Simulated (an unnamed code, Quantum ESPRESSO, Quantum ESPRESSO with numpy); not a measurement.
# Quantum ESPRESSO and the unnamed code on the carriers of KBr, part 3 of 4

Wanted: the same band-edge quantities of KBr from two programs at one cell.

Quantum ESPRESSO 7.5 and the unnamed code; DFT LDA, scalar-relativistic, plane waves, GBRV ultrasoft pseudopotentials (the session's first sound run).

So far. Step 2 (Ground state, Quantum ESPRESSO): At this level the gap is 4.36 eV on the k-mesh of the self-consistent run, which can miss the band edges. Step 4 (Effective masses, Quantum ESPRESSO): The refined gap is 4.363 eV, within a few meV of the value on the ground-state mesh. The valence top is threefold here, which spin–orbit coupling would split.

### Step 6. Deformation potentials, Quantum ESPRESSO

Levels of different cells share no zero. Differences between bands need none; single edges are taken against the potential at the nuclei and a deep semicore band.

Numbers from this step:

```
bulk modulus                            : 21.4 GPa
conduction volume potential             : -1.353 eV, from the deepest semicore band
valence volume potential                : 1.673 eV, from the deepest semicore band
C11                                     : 53.8 GPa
C12                                     : 4.7 GPa
C44                                     : 4.9 GPa
shear deformation potential b           : -0.376 eV (Bir-Pikus, valence band at Γ)
shear deformation potential d           : -1.418 eV (Bir-Pikus, valence band at Γ)
effective acoustic potentials           : 1.35, 2.49 eV, electrons and holes, as the scattering model takes them: the volume part, with a shear part where a uniaxial potential or b and d were obtained; below cubic symmetry the r.m.s. over the strain directions that were run, each counted once
volume deformation potential of the gap : -3.027 eV, dE_gap/dlnV
pressure coefficient of the gap         : 141.1 meV/GPa
```

Central differences at +-0.01; hydro per unit volume strain; trig: xy = yz = xz; mean over a degenerate set; potential at the nuclei: smooth potential under a Gaussian of 0.2 Å, mean over atoms; neither reference gives absolute potentials. Deformation, by row:

```
strain        band  point  kx (Å⁻¹)  ky (Å⁻¹)  kz (Å⁻¹)  dE/d(strain), from the electrostatic potential at the nuclei (eV)  the same from the deepest semicore band (eV)  lowest branch less the mean (eV)  highest branch less the mean (eV)
 hydro  conduction      Γ         0         0         0                                                             -2.163                                        -1.353                                 -                                  -
 hydro     valence      Γ         0         0         0                                                              0.864                                         1.673                                 0                                  0
    zz  conduction      Γ         0         0         0                                                             -2.155                                        -1.349                                 -                                  -
    zz     valence      Γ         0         0         0                                                              0.865                                         1.671                            -0.752                              0.376
  trig  conduction      Γ         0         0         0                                                              -0.02                                        -0.017                                 -                                  -
  trig     valence      Γ         0         0         0                                                              0.007                                          0.01                            -4.913                              2.457
```

One per cent more volume, by uniform scaling, moves the gap of 4.36 eV by -30 meV.

### Step 7. Zone-centre phonons and dielectric response, Quantum ESPRESSO

Polar scattering is set by the two dielectric constants and the longitudinal optical modes, which linear response at the zone centre gives.

This step: DFT LDA, scalar-relativistic, plane waves, GBRV ultrasoft pseudopotentials (Quantum ESPRESSO 7.5).

Input file ph.in:

```
phonons
&INPUTPH
  prefix = 'x'
  outdir = './tmp'
  fildyn = 'g.dyn'
  tr2_ph = 1.0d-16
  epsil  = .true.
/
0.000000000 0.000000000 0.000000000
```

Input file scf.in:

```
&CONTROL
  calculation = 'scf'
  prefix      = 'x'
  outdir      = './tmp'
  pseudo_dir  = './pseudo'
  tprnfor     = .true.
  tstress     = .true.
/
&SYSTEM
  ibrav       = 0
  nat         = 2
  ntyp        = 2
  ecutwfc     = 40.0
  ecutrho     = 240.0
  occupations = 'fixed'
  nbnd        = 10
/
&ELECTRONS
  conv_thr         = 1.0d-12
  mixing_beta      = 0.7
  electron_maxstep = 100
/
ATOMIC_SPECIES
 K      39.0983  K.upf
 Br     79.9040  Br.upf
CELL_PARAMETERS angstrom
     0.000000000    3.169916673    3.169916673
     3.169916673    0.000000000    3.169916673
     3.169916673    3.169916673    0.000000000
ATOMIC_POSITIONS crystal
 K      0.000000000   0.000000000   0.000000000
 Br     0.500000000   0.500000000   0.500000000
K_POINTS automatic
 6 6 6 0 0 0
```

Run with:

```sh
$ OMP_NUM_THREADS=1 mpirun -n 4 ph.x -nk 4 -in ph.in > ph.out
```

What it wrote:

```text
[banner, memory and clock lines left out]
Program PHONON v.7.5

     ./tmp/x.save/

     IMPORTANT: XC functional enforced from input :
     Exchange-correlation= PZ
                           (   1   1   0   0   0   0   0)
     Any further DFT definition will be discarded
     Please, verify this is what you really want

     G-vector sticks info

     Check: negative core charge=   -0.000001
     Reading collected, re-writing distributed wavefunctions in ./tmp/

     Number and degeneracy of irreps per q-point
       N         xq(1)         xq(2)         xq(3)   N irreps
       1   0.000000000   0.000000000   0.000000000       2
        3   3

     Calculation of q =    0.0000000   0.0000000   0.0000000

     phonons

     bravais-lattice index     =            0
     lattice parameter (alat)  =       8.4715  a.u.
     unit-cell volume          =     429.9027 (a.u.)^3
     number of atoms/cell      =            2
     number of atomic types    =            2
     kinetic-energy cut-off    =      40.0000  Ry
     charge density cut-off    =     240.0000  Ry
     convergence threshold     =      1.0E-16
     beta                      =       0.7000
     number of iterations used =            4
     Exchange-correlation= PZ
                           (   1   1   0   0   0   0   0)

     celldm(1)=    8.47153  celldm(2)=    0.00000  celldm(3)=    0.00000
     celldm(4)=    0.00000  celldm(5)=    0.00000  celldm(6)=    0.00000

     crystal axes: (cart. coord. in units of alat)
               a(1) = (  0.0000  0.7071  0.7071 )
               a(2) = (  0.7071  0.0000  0.7071 )
               a(3) = (  0.7071  0.7071  0.0000 )

     reciprocal axes: (cart. coord. in units 2 pi/alat)
               b(1) = ( -0.7071  0.7071  0.7071 )
               b(2) = (  0.7071 -0.7071  0.7071 )
               b(3) = (  0.7071  0.7071 -0.7071 )

     Atoms inside the unit cell:

     Cartesian axes

     site n.  atom      mass           positions (alat units)
        1  K      39.0983   tau(    1) = (    0.00000    0.00000    0.00000  )
        2  Br     79.9040   tau(    2) = (    0.70711    0.70711    0.70711  )

     Computing dynamical matrix for
                    q = (   0.0000000   0.0000000   0.0000000 )

     49 Sym.Ops. (with q -> -q+G )

     G cutoff =  436.2897  (  26933 G-vectors)     FFT grid: ( 45, 45, 45)
     G cutoff =  290.8598  (  14649 G-vectors)  smooth grid: ( 36, 36, 36)
     number of k points=    16
                       cart. coord. in units 2pi/alat
        k(    1) = (   0.0000000   0.0000000   0.0000000), wk =   0.0092593
        k(    2) = (   0.1178511   0.1178511  -0.1178511), wk =   0.0740741
        k(    3) = (   0.2357023   0.2357023  -0.2357023), wk =   0.0740741
        k(    4) = (  -0.3535534  -0.3535534   0.3535534), wk =   0.0370370
        k(    5) = (   0.2357023   0.0000000  -0.0000000), wk =   0.0555556
        k(    6) = (   0.3535534   0.1178511  -0.1178511), wk =   0.2222222
        k(    7) = (  -0.2357023  -0.4714045   0.4714045), wk =   0.2222222
        k(    8) = (  -0.1178511  -0.3535534   0.3535534), wk =   0.2222222
        k(    9) = (   0.0000000  -0.2357023   0.2357023), wk =   0.1111111
        k(   10) = (   0.4714045   0.0000000  -0.0000000), wk =   0.0555556
        k(   11) = (  -0.1178511  -0.5892557   0.5892557), wk =   0.2222222
        k(   12) = (  -0.0000000  -0.4714045   0.4714045), wk =   0.1111111
        k(   13) = (  -0.7071068   0.0000000   0.0000000), wk =   0.0277778
        k(   14) = (  -0.2357023  -0.4714045   0.7071068), wk =   0.2222222
        k(   15) = (  -0.1178511  -0.3535534   0.5892557), wk =   0.2222222
        k(   16) = (  -0.7071068   0.2357023   0.0000000), wk =   0.1111111

     PseudoPot. # 1 for K  read from file:
     ./pseudo/K.upf
     Pseudo is Ultrasoft + core correction, Zval =  9.0
     Using radial grid of  841 points,  6 beta functions with:
                l(1) =   0
                l(2) =   0
                l(3) =   1
                l(4) =   1
                l(5) =   2
                l(6) =   2
     Q(r) pseudized with  6 coefficients,  rinner =    1.500   1.500   1.500
                                                       1.500   1.500

     PseudoPot. # 2 for Br read from file:
     ./pseudo/Br.upf
     Pseudo is Ultrasoft + core correction, Zval =  7.0
     Using radial grid of  879 points,  6 beta functions with:
                l(1) =   0
                l(2) =   0
                l(3) =   1
                l(4) =   1
                l(5) =   2
                l(6) =   2
     Q(r) pseudized with  8 coefficients,  rinner =    1.100   1.100   1.100
                                                       1.100   1.100

     Mode symmetry, O_h (m-3m)  point group:

     Electric field:
     Dielectric constant
     Born effective charges as d Force / d E

     Atomic displacements:
     There are    2 irreducible representations

     Representation     1      3 modes -  To be done

     Representation     2      3 modes -  To be done

     Alpha used in Ewald sum =   2.4000

     Electric Fields Calculation

      thresh= 1.000E-02 alpha_mix =  0.700 |ddv_scf|^2 =  1.119E-07

      thresh= 3.345E-05 alpha_mix =  0.700 |ddv_scf|^2 =  8.537E-09

      thresh= 9.239E-06 alpha_mix =  0.700 |ddv_scf|^2 =  6.335E-11

      thresh= 7.959E-07 alpha_mix =  0.700 |ddv_scf|^2 =  5.268E-12

      thresh= 2.295E-07 alpha_mix =  0.700 |ddv_scf|^2 =  1.123E-13

      thresh= 3.351E-08 alpha_mix =  0.700 |ddv_scf|^2 =  2.601E-16

      thresh= 1.613E-09 alpha_mix =  0.700 |ddv_scf|^2 =  9.767E-18

     End of electric fields calculation

          Dielectric constant in cartesian axis

          (       2.778854963      -0.000000000       0.000000000 )
          (      -0.000000000       2.778854963      -0.000000000 )
          (      -0.000000000       0.000000000       2.778854963 )

          Effective charges (d Force / dE) in cartesian axis without acoustic sum rule applied (asr)

           atom    1  K     Mean Z*:        1.08576
      Ex  (        1.08576        0.00000        0.00000 )
      Ey  (        0.00000        1.08576        0.00000 )
      Ez  (        0.00000        0.00000        1.08576 )
           atom    2  Br    Mean Z*:       -1.09802
      Ex  (       -1.09802        0.00000        0.00000 )
      Ey  (        0.00000       -1.09802        0.00000 )
      Ez  (        0.00000        0.00000       -1.09802 )

          Effective charges Sum: Mean:       -0.01226
             -0.01226        0.00000        0.00000
              0.00000       -0.01226        0.00000
              0.00000        0.00000       -0.01226

          Effective charges (d Force / dE) in cartesian axis with asr applied:
           atom    1  K     Mean Z*:        1.09189
      E*x (        1.09189        0.00000       -0.00000 )
      E*y (       -0.00000        1.09189        0.00000 )
      E*z (        0.00000        0.00000        1.09189 )
           atom    2  Br    Mean Z*:       -1.09189
      E*x (       -1.09189       -0.00000        0.00000 )
      E*y (        0.00000       -1.09189       -0.00000 )
      E*z (       -0.00000       -0.00000       -1.09189 )

     Representation #   1 modes #   1   2   3

     Self-consistent Calculation

      thresh= 1.000E-02 alpha_mix =  0.700 |ddv_scf|^2 =  1.188E-07

      thresh= 3.447E-05 alpha_mix =  0.700 |ddv_scf|^2 =  1.113E-08

      thresh= 1.055E-05 alpha_mix =  0.700 |ddv_scf|^2 =  2.767E-10

      thresh= 1.664E-06 alpha_mix =  0.700 |ddv_scf|^2 =  1.113E-11

      thresh= 3.337E-07 alpha_mix =  0.700 |ddv_scf|^2 =  2.477E-13

      thresh= 4.977E-08 alpha_mix =  0.700 |ddv_scf|^2 =  6.103E-16

      thresh= 2.470E-09 alpha_mix =  0.700 |ddv_scf|^2 =  3.355E-17

     End of self-consistent calculation

     Convergence has been achieved

     Representation #   2 modes #   4   5   6

     Self-consistent Calculation

      thresh= 1.000E-02 alpha_mix =  0.700 |ddv_scf|^2 =  5.470E-07

      thresh= 7.396E-05 alpha_mix =  0.700 |ddv_scf|^2 =  8.468E-08

      thresh= 2.910E-05 alpha_mix =  0.700 |ddv_scf|^2 =  2.210E-10

      thresh= 1.487E-06 alpha_mix =  0.700 |ddv_scf|^2 =  1.271E-11

      thresh= 3.565E-07 alpha_mix =  0.700 |ddv_scf|^2 =  1.611E-14

      thresh= 1.269E-08 alpha_mix =  0.700 |ddv_scf|^2 =  1.863E-16

      thresh= 1.365E-09 alpha_mix =  0.700 |ddv_scf|^2 =  5.606E-18

     End of self-consistent calculation

     Convergence has been achieved

     Number of q in the star =    1
     List of q in the star:
          1   0.000000000   0.000000000   0.000000000

          Dielectric constant in cartesian axis

          (       2.778854963      -0.000000000       0.000000000 )
          (      -0.000000000       2.778854963      -0.000000000 )
          (      -0.000000000       0.000000000       2.778854963 )

          Effective charges (d Force / dE) in cartesian axis without acoustic sum rule applied (asr)

           atom    1  K     Mean Z*:        1.08576
      Ex  (        1.08576        0.00000        0.00000 )
      Ey  (        0.00000        1.08576        0.00000 )
      Ez  (        0.00000        0.00000        1.08576 )
           atom    2  Br    Mean Z*:       -1.09802
      Ex  (       -1.09802        0.00000        0.00000 )
      Ey  (        0.00000       -1.09802        0.00000 )
      Ez  (        0.00000        0.00000       -1.09802 )

          Effective charges Sum: Mean:       -0.01226
             -0.01226        0.00000        0.00000
              0.00000       -0.01226        0.00000
              0.00000        0.00000       -0.01226

          Effective charges (d Force / dE) in cartesian axis with asr applied:
           atom    1  K     Mean Z*:        1.09189
      E*x (        1.09189        0.00000       -0.00000 )
      E*y (       -0.00000        1.09189        0.00000 )
      E*z (        0.00000        0.00000        1.09189 )
           atom    2  Br    Mean Z*:       -1.09189
      E*x (       -1.09189       -0.00000        0.00000 )
      E*y (        0.00000       -1.09189       -0.00000 )
      E*z (       -0.00000       -0.00000       -1.09189 )

     Diagonalizing the dynamical matrix

     q = (    0.000000000   0.000000000   0.000000000 )

 **************************************************************************
     freq (    1) =      -0.093833 [THz] =      -3.129921 [cm-1]
     freq (    2) =      -0.093833 [THz] =      -3.129921 [cm-1]
     freq (    3) =      -0.093833 [THz] =      -3.129921 [cm-1]
     freq (    4) =       4.030960 [THz] =     134.458338 [cm-1]
     freq (    5) =       4.030960 [THz] =     134.458338 [cm-1]
     freq (    6) =       4.030960 [THz] =     134.458338 [cm-1]
 **************************************************************************

     Mode symmetry, O_h (m-3m)  point group:

     freq (   1-   3) =         -3.1  [cm-1]   --> T_1u G_15  G_4- I
     freq (   4-   6) =        134.5  [cm-1]   --> T_1u G_15  G_4- I
```

This step gave:

- Γ frequencies: -3.13, -3.13, -3.13, 134.5, 134.5, 134.5 cm⁻¹ (negative: imaginary), no sum rule, no LO-TO term
- Γ symmetry: T_1u G_15 G_4- I, T_1u G_15 G_4- I, T_1u G_15 G_4- I, T_1u G_15 G_4- I, T_1u G_15 G_4- I, T_1u G_15 G_4- I

ε∞:

```
2.78 0.00 0.00
0.00 2.78 0.00
0.00 0.00 2.78
```

Born charge (rows field, columns displacement), before the sum rule (e), principal values of the symmetric part by kind of site:

```csv
atom,atoms with these values,low,middle,high,mean
K1,1,1.09,1.09,1.09,1.09
Br2,1,-1.10,-1.10,-1.10,-1.10
```

In full for Br2:

```
-1.10  0.00  0.00
 0.00 -1.10  0.00
 0.00  0.00 -1.10
```

Normalised displacements of the dynamical-matrix file; no sum rule. Modes at Γ, with each element's share of the kinetic energy:

```csv
mode,frequency (cm⁻¹),symmetry,K %,Br %
1,-3.1,T_1u G_15 G_4- I,33,67
2,-3.1,T_1u G_15 G_4- I,33,67
3,-3.1,T_1u G_15 G_4- I,33,67
4,134.5,T_1u G_15 G_4- I,67,33
5,134.5,T_1u G_15 G_4- I,67,33
6,134.5,T_1u G_15 G_4- I,67,33
```

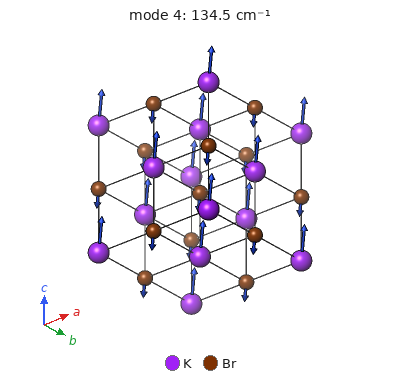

Displacement patterns of mode 4 at Γ; arrows are exaggerated. Some periodic images of atoms are drawn too.

### Step 8. Modes, infrared intensities and the static constant, Quantum ESPRESSO

The dynamical matrix is diagonalised with the sum rule, and the modes' dipoles give the ionic part of the static constant.

Input file dynmat.in:

```
&INPUT
  fildyn = 'g.dyn'
  asr    = 'simple'
  fileig = 'dynmat.eig'
  lperm  = .true.
/
```

Run with:

```sh
$ dynmat.x -in dynmat.in > dynmat.out
```

What it wrote:

```text
[banner, memory and clock lines left out]
Program DYNMAT v.7.5

     Reading Dynamical Matrix from file g.dyn
     ...Force constants read
     ...epsilon and Z* read
     A direction for q was not specified:TO-LO splitting will be absent

     Polarizability (A^3 units)
     multiply by 0.627765 for Clausius-Mossotti correction
         9.017875   -0.000000   -0.000000
        -0.000000    9.017875    0.000000
         0.000000   -0.000000    9.017875

     IR activities are in (D/A)^2/amu units

# mode   [cm-1]    [THz]      IR
    1     -0.00   -0.0000    0.0000
    2      0.00    0.0000    0.0000
    3      0.00    0.0000    0.0000
    4    134.51    4.0326    1.0477
    5    134.51    4.0326    1.0477
    6    134.51    4.0326    1.0477

Electronic dielectric permittivity tensor (relative, adimensional)
         2.778855   -0.000000   -0.000000
        -0.000000    2.778855    0.000000
         0.000000   -0.000000    2.778855

 ... with zone-center polar mode contributions
         4.717533   -0.000000   -0.000000
        -0.000000    4.717533   -0.000000
        -0.000000   -0.000000    4.717533
```

This step gave:

```yaml
frequencies: 0, 0, 0, 134.5, 134.5, 134.5 cm⁻¹
```

Unit eigenvectors of the mass-weighted matrix after the sum rule; no LO-TO term. Modes at Γ, with each element's share of the kinetic energy:

```
mode  frequency (cm⁻¹)          symmetry  K %  Br %
   1               0.0  T_1u G_15 G_4- I   33    67
   2               0.0  T_1u G_15 G_4- I   33    67
   3               0.0  T_1u G_15 G_4- I   33    67
   4             134.5  T_1u G_15 G_4- I   67    33
   5             134.5  T_1u G_15 G_4- I   67    33
   6             134.5  T_1u G_15 G_4- I   67    33
```

Each mode apart, no LO-TO term. Lines of the infrared spectrum (strongest = 100):

```csv
position (cm⁻¹),lines merged,label,"IR intensity, relative"
135,3,T_1u G_15 G_4- I,100
```

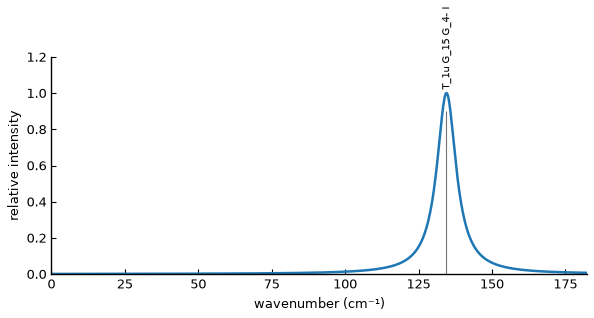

The infrared spectrum, broadened with Lorentzians of width 8 cm⁻¹; bars mark the lines.

ε₀ (ions relaxed, fixed cell):

```
4.72 0.00 0.00
0.00 4.72 0.00
0.00 0.00 4.72
```

(Part 3 of 4 ends here.)

[Launcher and loader lines and one remark on files are left out of these logs.]

[Logs are printed without paths, hosts, clocks, repeated set-up lines and the standing remarks that a program may print on its own settings, such as how far it seeks lower states.]

[Hosts, paths, dates, database ids (printed as entryN), source tags and the programs' standing remarks are cut or masked in the printed files.]
